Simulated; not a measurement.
# CaO (Fm-3m): Lu_Ca, q = +1

Wanted: the geometry of Lu_Ca at charge +1 in CaO (Fm-3m), and the states that it brings. We take a cell of 54 host atoms with 1 Ca taken out and 1 Lu put in.

Method: plane-wave PAW DFT, r2SCAN; relaxation and single points of a defect supercell at fixed charge in a uniform background.

## 1. The starting structure

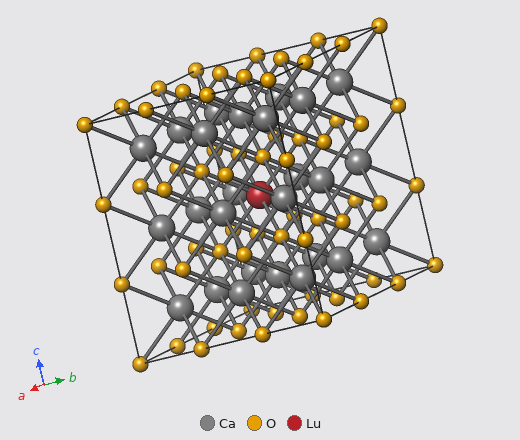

The cell as given, slightly off an axis (calcium grey, oxygen orange, lutetium red). Bonds to atoms that aren't drawn are left out. Some periodic images of atoms are drawn too.

The cell holds 54 atoms: 26 Ca, 27 O and 1 Lu. Cell: a = 10.173 Å, b = 10.173 Å, c = 10.173 Å, α = 60.0°, β = 60.0°, γ = 60.0°. It derives from CaO (space group Fm-3m). Nearest the centre at fractional (0.667, 0.667, 0.333): Lu51 at 0.00 Å, O28 at 2.40 Å, O44 at 2.40 Å, O32 at 2.40 Å, O34 at 2.40 Å, O46 at 2.40 Å, O50 at 2.40 Å, Ca21 at 3.39 Å. The cell carries charge +1.

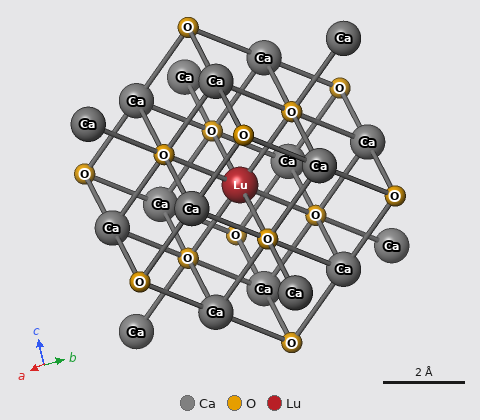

The atoms within 5 Å of the centre.

As a file:

```xyz
54
Lattice="0.0000 7.1931 7.1931 7.1931 0.0000 7.1931 7.1931 7.1931 0.0000" Properties=species:S:1:pos:R:3 pbc="T T T"
Ca    0.0000    0.0000    0.0000
O     2.3977    2.3977    2.3977
Ca    2.3977    2.3977    0.0000
O     4.7954    4.7954    2.3977
Ca    4.7954    4.7954    0.0000
O     7.1931    7.1931    2.3977
Ca    2.3977    0.0000    2.3977
O     4.7954    2.3977    4.7954
Ca    4.7954    2.3977    2.3977
O     7.1931    4.7954    4.7954
Ca    7.1931    4.7954    2.3977
O     9.5908    7.1931    4.7954
Ca    4.7954    0.0000    4.7954
O     7.1931    2.3977    7.1931
Ca    7.1931    2.3977    4.7954
O     9.5908    4.7954    7.1931
Ca    9.5908    4.7954    4.7954
O    11.9885    7.1931    7.1931
Ca    0.0000    2.3977    2.3977
O     2.3977    4.7954    4.7954
Ca    2.3977    4.7954    2.3977
O     4.7954    7.1931    4.7954
Ca    4.7954    7.1931    2.3977
O     7.1931    9.5908    4.7954
Ca    2.3977    2.3977    4.7954
O     4.7954    4.7954    7.1931
Ca    4.7954    4.7954    4.7954
O     7.1931    7.1931    7.1931
Ca    7.1931    7.1931    4.7954
O     9.5908    9.5908    7.1931
Ca    4.7954    2.3977    7.1931
O     7.1931    4.7954    9.5908
Ca    7.1931    4.7954    7.1931
O     9.5908    7.1931    9.5908
Ca    9.5908    7.1931    7.1931
O    11.9885    9.5908    9.5908
Ca    0.0000    4.7954    4.7954
O     2.3977    7.1931    7.1931
Ca    2.3977    7.1931    4.7954
O     4.7954    9.5908    7.1931
Ca    4.7954    9.5908    4.7954
O     7.1931   11.9885    7.1931
Ca    2.3977    4.7954    7.1931
O     4.7954    7.1931    9.5908
Ca    4.7954    7.1931    7.1931
O     7.1931    9.5908    9.5908
Ca    7.1931    9.5908    7.1931
O     9.5908   11.9885    9.5908
Ca    4.7954    4.7954    9.5908
O     7.1931    7.1931   11.9885
Lu    7.1931    7.1931    9.5908
O     9.5908    9.5908   11.9885
Ca    9.5908    9.5908    9.5908
O    11.9885   11.9885   11.9885
```

Screening for the image-charge correction: ε∞ = 3.85, ε0 = 16.67, computed on the host (DFPT, PBEsol, on the r2SCAN cell), and a cell off the functional's own equilibrium shifts the ionic part.

The cell's shortest repeat is 10.2 Å.

## 2. Relaxing the atoms, r2SCAN

Random displacements of about 0.05 Å break the site symmetry at the start, so that the relaxation can reach a distorted minimum if there is one. Forces are taken at one point at (¼, ¼, ¼). The cell holds 1 electron fewer than the neutral one, with a uniform background that keeps it neutral on the whole.

qp1.relax/input.yaml reads:

```yaml
crystal:
  lattice:
    - [0.0, 2.39769239, 2.39769239]
    - [2.39769239, 0.0, 2.39769239]
    - [2.39769239, 2.39769239, 0.0]
  atoms:
    - { symbol: Ca, position: [0.0, 0.0, 0.0] }
    - { symbol: O, position: [0.5, 0.5, 0.5] }
  supercell: [3, 3, 3]
  defects: [{ substitution: { at: 50, symbol: Lu } }]
total_charge: 1
basis:
  ecutwfc: 500
  xc_grid: 2
hamiltonian:
  xc: r2scan
  pseudopotentials: { kind: paw, paw: { folder: soft_1 } }
kpoints:
  mp_grid: { grid: [1, 1, 1], shift: [0.25, 0.25, 0.25] }
scf:
  occupations: { method: fixed }
  max_iter: 80
output:
  forces: true
  charged_corrections: { epsilon: 3.85, static_epsilon: 16.67 }
relax:
  f_tol: 0.02
  max_steps: 80
  random_displacement: { amplitude: 0.05, seed: 9826 }
checkpoint:
  write: "../qp1.relax.run"
  compress: false
  write_wavefunctions: true
  write_every: 100000
```

Run with:

```console
$ dft run input.yaml --threads 4 --pin off --max-ram 7536MiB --backend cpu --events-out ev --progress --plain --runs-dir out
```

Numbers of over 12 decimals in the logs are rounded to 6 here.

The log of the run:

```text
[... repeated set-up lines and file paths are left out, and long positions are rounded to six places ...]
Engine: dft, x86_64-unknown-linux-gnu
Pseudopotentials: kind: paw
Pseudopotential: Ca, paw, valence charge 10, recommended cutoff 500 eV (meta_gga), soft_1/Ca.paw
Pseudopotential: O, paw, valence charge 6, recommended cutoff 500 eV (meta_gga), soft_1/O.paw
Pseudopotential: Lu, paw, valence charge 25, recommended cutoff 500 eV (meta_gga), soft_1/Lu.paw
Functional definition: r2SCAN
  parameter k0 = 0.174
  parameter k1 = 0.065
  parameter a1 = 4.9479
  exchange = r2scan_x(k0 = k0, k1 = k1, a1 = a1)
  correlation = r2scan_c
Crystal: 54 atoms, lattice volume = 744.345 Å³
Basis set: ecut = 500 eV, 18883 PW (Γ), exchange–correlation on 150×150×150 points (8 copies of the dense FFT grid, shifted against one another)
Bands: 277, of which v1, the nominal top of the filled ones, is band 223 counted from 1 (222 counted from 0)
Symmetry: 1 space group operations
k-points: 1
Non-local potential: Ca, projectors of the file, l = 0: 3, l = 1: 2, l = 2: 2
Non-local potential: O, projectors of the file, l = 0: 2, l = 1: 2, l = 2: 1
Non-local potential: Lu, projectors of the file, l = 0: 3, l = 1: 2, l = 2: 2, l = 3: 3
PAW form: soft (Blöchl's): semilocal exchange-correlation on the pseudo side does not see the compensation charge
PAW frozen core: Ca, regenerated for the run's functional (the file was generated under x = pbe(κ = 0.804, μ = 0.219515), c = pbe(β = 0.066725))
PAW frozen core: O, regenerated for the run's functional (the file was generated under x = pbe(κ = 0.804, μ = 0.219515), c = pbe(β = 0.066725))
PAW frozen core: Lu, regenerated for the run's functional (the file was generated under x = pbe(κ = 0.804, μ = 0.219515), c = pbe(β = 0.066725))
PAW one-centre angular grid: Ca, 302 points (default); XC on 160 Gauss nodes
PAW one-centre angular grid: O, 302 points (default); XC on 160 Gauss nodes
PAW one-centre angular grid: Lu, 974 points (default); XC on 160 Gauss nodes
Initial density: superposition of atomic densities (chi_scale 0.1, normalization cell, long waves kept (reshape's long-wave potential 0.11 eV rms))
Initial wavefunctions: pseudopotential atomic-orbital guess
Functional: x = r2scan, c = r2scan; τ floored in thin density (d = 2e-4 eV/Å³)
SCF iter   1: F=—  HF=-77578.831175 eV  |F-HF|=—  |Δ(HF+E_count)|=         —  Δρ=8.95e-2  dr2=5.19e1  dr2_τ=1.38e0  ethr=3.10e-3  ⟨swp⟩=7.0  Hψ=852  notcnv=0  defer=51
preconditioner: auto → Resta (q_TF=auto, 2.505 Å⁻¹)  ε∞=3.3  [insulator: Δε(μ)=2.976 eV  Ē_g=17.796 eV  n_scr=180 (ndim 8)  ℏωp=26.7 eV  f_vac=0.000  ε∞_Penn≈3.3]
SCF iter   2: F=—  HF=-77572.950755 eV  |F-HF|=—  |Δ(HF+E_count)|=    5.88e0  Δρ=3.65e-2  dr2=1.11e1  dr2_τ=1.60e0  ethr=3.10e-3  ⟨swp⟩=3.0  Hψ=615  notcnv=0  defer=50
SCF iter   3: F=—  HF=-77572.372565 eV  |F-HF|=—  |Δ(HF+E_count)|=   5.78e-1  Δρ=1.91e-2  dr2=2.73e0  dr2_τ=1.85e-1  ethr=2.48e-3  ⟨swp⟩=2.0  Hψ=345  notcnv=0  defer=52
SCF iter   4: F=—  HF=-77573.462075 eV  |F-HF|=—  |Δ(HF+E_count)|=    1.09e0  Δρ=9.68e-3  dr2=4.99e-1  dr2_τ=5.53e-2  ethr=6.11e-4  ⟨swp⟩=3.0  Hψ=527  notcnv=0  defer=51
SCF iter   5: F=—  HF=-77573.242013 eV  |F-HF|=—  |Δ(HF+E_count)|=   2.20e-1  Δρ=3.22e-3  dr2=5.99e-2  dr2_τ=5.80e-3  ethr=1.12e-4  ⟨swp⟩=6.0  Hψ=635  notcnv=0  defer=52
SCF iter   6: F=—  HF=-77573.261569 eV  |F-HF|=—  |Δ(HF+E_count)|=   1.96e-2  Δρ=8.97e-4  dr2=4.40e-3  dr2_τ=4.03e-4  ethr=1.34e-5  ⟨swp⟩=2.0  Hψ=523  notcnv=0  defer=52
SCF iter   7: F=—  HF=-77573.264735 eV  |F-HF|=—  |Δ(HF+E_count)|=   3.17e-3  Δρ=2.53e-4  dr2=3.61e-4  dr2_τ=5.01e-5  ethr=9.86e-7  ⟨swp⟩=2.0  Hψ=452  notcnv=0  defer=52
SCF iter   8: F=—  HF=-77573.264868 eV  |F-HF|=—  |Δ(HF+E_count)|=   1.33e-4  Δρ=1.24e-4  dr2=7.60e-5  dr2_τ=1.32e-5  ethr=8.09e-8  ⟨swp⟩=2.0  Hψ=450  notcnv=0  defer=52
SCF iter   9: F=-77573.264886 eV  HF=-77573.264889 eV  |F-HF|=2.37e-6  |Δ(HF+E_count)|=   2.06e-5  Δρ=3.02e-5  dr2=5.15e-6  dr2_τ=6.18e-7  ethr=2.24e-9  ⟨swp⟩=2.0  Hψ=954  notcnv=0
SCF 1 converged in 9 iterations: F = -77573.264886 eV  dr2 = 5.15e-6
  greatest PAW one-centre occupation: 0.997 electrons in one spin orbital (limit 2), on the Lu atom at site 50 (counted from 0), in its partial waves of l = 0
relax step   1: F+E_penalty+E_count = -77573.26488617 eV  Δ(F+E_penalty+E_count) = +0.000e0 eV  max|allowed force component| = 1.922e0 eV/Å  Δτ_max = 0.0000 Å  (9 SCF iters, dr2 threshold 1.00e-5 eV, accepted)
[... the SCF cycles and remarks between the steps are left out from here to the last step ...]
relax step   2: F+E_penalty+E_count = -77573.73830891 eV  Δ(F+E_penalty+E_count) = -4.734e-1 eV  max|allowed force component| = 1.195e0 eV/Å  Δτ_max = 0.1998 Å  (7 SCF iters, dr2 threshold 1.00e-4 eV, accepted)
relax step   3: F+E_penalty+E_count = -77574.37898999 eV  Δ(F+E_penalty+E_count) = -6.407e-1 eV  max|allowed force component| = 2.164e-2 eV/Å  Δτ_max = 0.0890 Å  (7 SCF iters, dr2 threshold 8.93e-5 eV, accepted)
relax step   4: F+E_penalty+E_count = -77574.37899124 eV  Δ(F+E_penalty+E_count) = -1.258e-6 eV  max|allowed force component| = 2.168e-2 eV/Å  Δτ_max = 0.0000 Å  (4 SCF iters, accepted)
SCF iter   1: F=—  HF=-77574.377604 eV  |F-HF|=—  |Δ(HF+E_count)|=         —  Δρ=1.77e-4  dr2=1.98e-4  dr2_τ=3.19e-3  ethr=8.86e-7  ⟨swp⟩=5.0  Hψ=504  notcnv=0  defer=52
SCF iter   2: F=—  HF=-77574.377890 eV  |F-HF|=—  |Δ(HF+E_count)|=   2.86e-4  Δρ=8.07e-5  dr2=5.09e-5  dr2_τ=4.28e-6  ethr=4.45e-8  ⟨swp⟩=2.0  Hψ=521  notcnv=0  defer=52
SCF iter   3: F=—  HF=-77574.379373 eV  |F-HF|=—  |Δ(HF+E_count)|=   1.48e-3  Δρ=3.57e-5  dr2=7.06e-6  dr2_τ=1.24e-6  ethr=1.14e-8  ⟨swp⟩=2.0  Hψ=425  notcnv=0  defer=48
SCF iter   4: F=—  HF=-77574.379373 eV  |F-HF|=—  |Δ(HF+E_count)|=   2.29e-7  Δρ=1.32e-5  dr2=8.17e-7  dr2_τ=1.51e-7  ethr=1.58e-9  ⟨swp⟩=2.0  Hψ=425  notcnv=0  defer=48
SCF iter   5: F=-77574.379373 eV  HF=-77574.379373 eV  |F-HF|=7.95e-8  |Δ(HF+E_count)|=   1.82e-7  Δρ=3.95e-6  dr2=8.83e-8  dr2_τ=1.50e-8  ethr=2.24e-11  ⟨swp⟩=3.0  Hψ=965  notcnv=0
SCF 5 converged in 5 iterations: F = -77574.379373 eV  dr2 = 8.83e-8
relax step   5: F+E_penalty+E_count = -77574.37937305 eV  Δ(F+E_penalty+E_count) = -3.818e-4 eV  max|allowed force component| = 1.726e-3 eV/Å  Δτ_max = 0.0032 Å  (5 SCF iters, accepted)
NSCF: frozen V_eff on 1 k-points
the band table was solved once a step of the walk had ended and its energy, with any forces and stress, was formed, with the checks that follow a solve (1319 applications of the Hamiltonian). They found nothing against the state; [...]
iter 1 solved again at ethr=1.98e-11 eV; its pass at ethr=3.10e-3 eV (dr2=8.82e-8 eV) is discarded
SCF iter   1: F=—  HF=-77574.379373 eV  |F-HF|=—  |Δ(HF+E_count)|=         —  Δρ=3.95e-6  dr2=8.83e-8  dr2_τ=1.50e-8  ethr=1.98e-11  ⟨swp⟩=2.0  Hψ=771  notcnv=0
SCF iter   2: F=-77574.379373 eV  HF=-77574.379373 eV  |F-HF|=2.87e-8  |Δ(HF+E_count)|=   1.79e-9  Δρ=2.39e-6  dr2=3.34e-8  dr2_τ=4.47e-9  ethr=1.98e-11  ⟨swp⟩=4.0  Hψ=815  notcnv=0
SCF 6 converged in 2 iterations: F = -77574.379373 eV  dr2 = 3.34e-8
NSCF: frozen V_eff on 1 k-points
the band table was solved once a step of the walk had ended and its energy, with any forces and stress, was formed, with the checks that follow a solve (947 applications of the Hamiltonian). They found nothing against the state; [...]
SCF converged after 2 iterations
Free energy (F): -77574.379373 eV
Harris-Foulkes:  -77574.379373 eV  (|F-HF|=2.87e-8)
Internal energy: -77574.379373 eV  (E = F + TS)
E sigma→0 (E₀):  -77574.379373 eV
Fermi energy:    7.615721 eV
--- Per-component energies (eV) ---
  E_band       = -2921.617294
  E_kinetic    = 11671.852652
  E_local      = -31713.999424  (includes V_loc(G=0)·N_el)
  E_nonlocal   = 4396.452712
  E_hartree    = 11384.955234
  E_xc         = -5475.394962
  E_vxc        = -7790.865874  (∫ρ·V_xc dr)
  E_paw        = -34521.071020  (= ΣΔE_a)
  E_vpaw       = -2732.485597  (= ΣTr[D̂ρ^β])
  E_aug_tail   = 0.007121  (compensation charges beyond the density's cutoff)
  E_vtau       = 477.503589  (kinetic-family band-sum trace: ∫τ·v_τ [+ j·A + Jᵃ·Aᵃ] dr)
  E_ewald      = -33311.255076
  E_core_change = -5.926609  (= ΣΔE_core)
  E_smearing   = -0.000000  (= −TS)
  E_closure    = 0.000000  (closes the sum)
  E_deformation_potential = 19.528927  (in the stress; not in F)
  Σ components = -77574.379373   (vs F -77574.379373, Δ=0.00e0)
--- Forces (eV/Å), atoms counted from 1 ---
  atom   1  Ca     0.00121344    -0.00046590    -0.00055714
  atom   2  O      0.00118875    -0.00052068     0.00027789
  [... 25 atoms left out ...]
  atom  28  O      0.00029360    -0.00072316     0.00051978
  [... 3 atoms left out ...]
  atom  32  O      0.00046003     0.00047026    -0.00018768
  atom  33  Ca     0.00143416     0.00010973     0.00068095
  atom  34  O      0.00043280     0.00047185     0.00105292
  atom  35  Ca     0.00023546    -0.00027337     0.00055964
  [... 8 atoms left out ...]
  atom  44  O      0.00148137    -0.00073716    -0.00028767
  atom  45  Ca     0.00129728    -0.00096166     0.00062840
  atom  46  O      0.00137664    -0.00089584     0.00081414
  [... 3 atoms left out ...]
  atom  50  O      0.00142829     0.00038890    -0.00018651
  atom  51  Lu    -0.00070610    -0.00025857     0.00060227
  [... 3 atoms left out ...]
  max |Σ_I F_I| component: 5.53e-2 eV/Å
--- Charged-cell corrections in eV (Makov–Payne, q = +1.000 e, ε = 16.670) ---
  F (periodic)     = -77574.379373  (uncorrected; the corrections below are reported, never added to it)
  E_corr1          = +0.137647  (monopole, q²α_M/2εL)
  F Makov-Payne    = -77574.241726  (F + E_corr1; no measured alignment; for a localised charge, not one spread in a band: unchecked)
  no potential alignment in this run, which stands beside a crystal: run the host's input off dft write-host-input, and read the two finished runs by dft place-levels (neither reads a slab, a wire or a sheet, whose cell leaves a vacuum)
--- Band table (eV) ---
  k-point 0: bands = ["-46.9091", "-31.3949", "-31.3572", "-31.3544", [... 269 left out ...] "16.0974", "16.0974", "16.0974", "16.1486"]
--- Relaxed structure (5 steps of the walk, 5 accepted, 0 SCFs on fresh bases) ---
  F+E_penalty+E_count = -77574.37937305 eV   max|allowed force component| = 1.726e-3 eV/Å
  atoms:
    - { symbol: Ca, position: [0.000109, 0.001037, -0.000349] }
    - { symbol: O, position: [0.166311, 0.167212, 0.166208] }
    [... 25 atoms left out ...]
    - { symbol: O, position: [0.508009, 0.508899, 0.491806] }
    [... 3 atoms left out ...]
    - { symbol: O, position: [0.508011, 0.825510, 0.175195] }
    - { symbol: Ca, position: [0.331326, 0.667191, 0.333474] }
    - { symbol: O, position: [0.507985, 0.825475, 0.491772] }
    - { symbol: Ca, position: [0.331346, 0.667205, 0.668432] }
    [... 8 atoms left out ...]
    - { symbol: O, position: [0.824630, 0.508892, 0.175185] }
    - { symbol: Ca, position: [0.666280, 0.332228, 0.333476] }
    - { symbol: O, position: [0.824598, 0.508869, 0.491785] }
    [... 3 atoms left out ...]
    - { symbol: O, position: [0.824588, 0.825481, 0.175170] }
    - { symbol: Lu, position: [0.666300, 0.667181, 0.333498] }
    [... 3 atoms left out ...]
```

The job ended after 1.9 min (4 threads of Intel Xeon Platinum 8259CL at 2.50GHz (Skylake/Cascade Lake), shared host; peak memory 2.1 GiB; 7.1 min of CPU time).

Relaxation path:

```tsv
step	energy less that of the first step (eV)	largest force component (eV/Å)
1	0.0000	1.9224
2	-0.4734	1.1951
3	-1.1141	0.0216
4	-1.1141	0.0217
5	-1.1145	0.0017
```

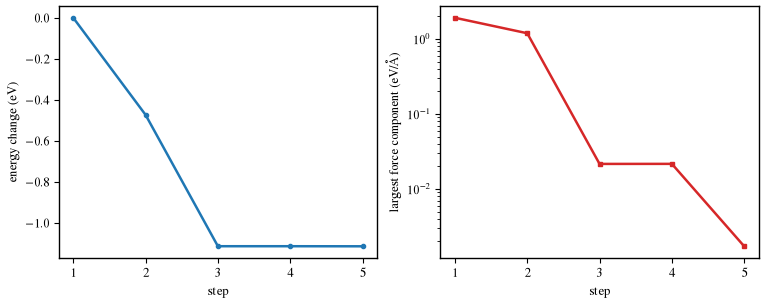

Energy and largest force along the relaxation.

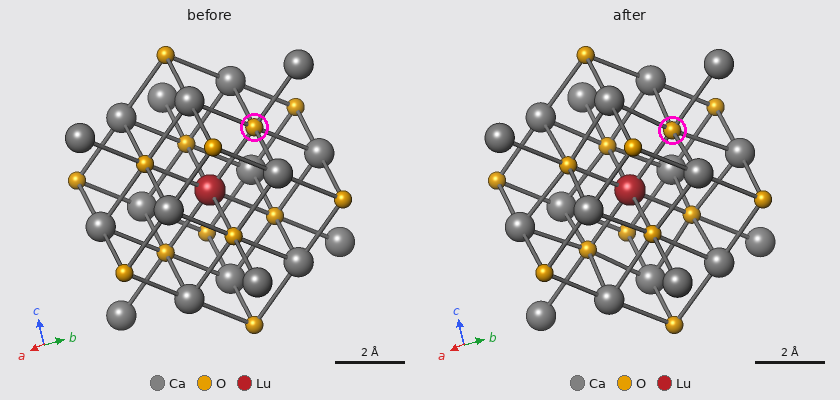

Before and after: the atoms that start within 5 Å of the centre. O34, which moves most, is ringed if it is among them.

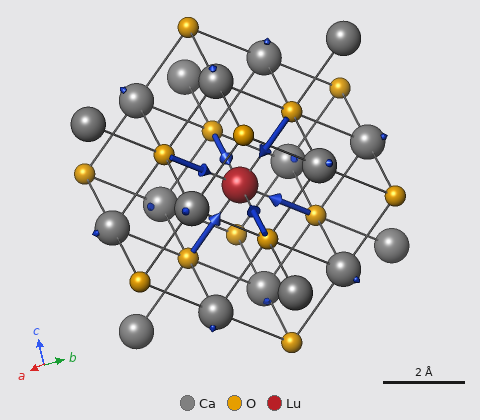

Displacements in the relaxation from the typed sites near the centre, exaggerated, the mean shift taken out; the longest in the cell stands for 0.12 Å.

The atoms that moved most (Å, from the sites as typed, ahead of the random displacement, the mean shift of all atoms taken out):

```tsv
atom	dx	dy	dz	length
O34	-0.121	0.000	0.000	0.121
O50	0.000	0.000	-0.121	0.121
O32	0.000	0.121	0.000	0.121
O28	0.000	0.000	0.120	0.120
O46	0.000	-0.120	0.000	0.120
O44	0.120	0.000	0.000	0.120
Ca45	-0.012	0.000	-0.012	0.017
Ca53	0.012	0.012	0.000	0.017
```

The largest force component ends at 0.0017 eV/Å, within the tolerance of 0.02 eV/Å. The energy fell by 1.11 eV, counted from the randomly displaced start.

Neighbours of Lu51 at the end:

```tsv
atom	distance (Å)
O34	2.277
O28	2.277
O46	2.277
O50	2.277
O32	2.277
O44	2.277
Ca9	3.407
Ca47	3.407
Ca35	3.407
Ca13	3.407
Ca21	3.407
Ca37	3.407
Ca45	3.408
Ca49	3.408
Ca33	3.408
Ca53	3.408
```

[end of part 1 of 2]

[Logs are printed without paths, hosts, clocks, repeated set-up lines and the standing remarks that a program may print on its own settings, such as how far it seeks lower states.]

[Hosts, paths, dates, database ids (printed as entryN), source tags and the programs' standing remarks are cut or masked in the printed files.]

[A defect's name tells the site on which it was built; relaxed atoms can leave that site.]

[For some hosts the program warned that the k-mesh of the response run may be too coarse for force constants and the static dielectric constant; such warnings are not shown here.]
